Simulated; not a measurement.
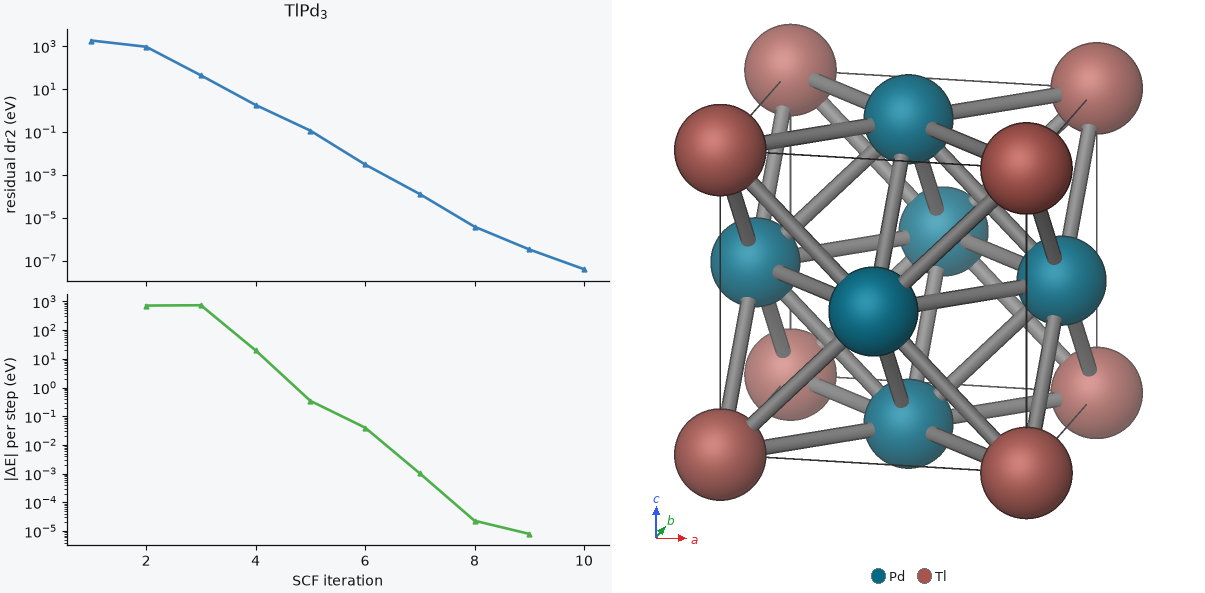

Beside the plot: the structure in its conventional cell.

The plot shows the SCF iterations of a calculation: density residual dr2, step-to-step change of the Harris–Foulkes energy. Energy differences below 3 × 10⁻⁶ eV aren't drawn. The starting density is a sum of atomic densities corrected by a trained network.

TlPd3 (4 atoms in the cell), run with an electronic-structure code.

```
crystal:
  lattice:
    - [4.0477259347, 0.0, 0.0]
    - [0.0, 4.0477259347, 0.0]
    - [0.0, 0.0, 4.065396329]
  atoms:
    - { symbol: Pd, position: [0.5, 0.5, 0.0] }
    - { symbol: Pd, position: [0.5, 0.0, 0.5] }
    - { symbol: Pd, position: [0.0, 0.5, 0.5] }
    - { symbol: Tl, position: [0.0, 0.0, 0.0] }
basis:
  ecutwfc: "50 eV"
  ecutrho_ratio: 4
kpoints:
  mp_grid: { grid: [8, 8, 8] }
hamiltonian:
  xc: r2scan
scf:
  occupations: { method: gaussian, width: 0.05 }
  max_iter: 80
output:
  forces: true
  stress: true
```

Command:
```bash
dft run input.yaml --threads 4 --pin off --max-ram 9216MiB --backend cpu --events-out ev --progress --plain --runs-dir out
```

**Did the calculation converge?**

It converged, after 10 iterations. The residual falls at every step.

**What is the residual at the start and at the end?**

It starts near 2 × 10³ and ends near 4 × 10⁻⁸ eV.

**Is anything amiss with this input?**

The input holds a fault (a cutoff far too low). The SCF closed all the same, which doesn't make the results meaningful for the real system.

The run behind this (4 atoms in its input) took 0.88 s of wall time on 4 threads of Arm Neoverse V1, with a peak memory of 0.27 GiB. The host was shared, so the time is rough. The program was a development build.
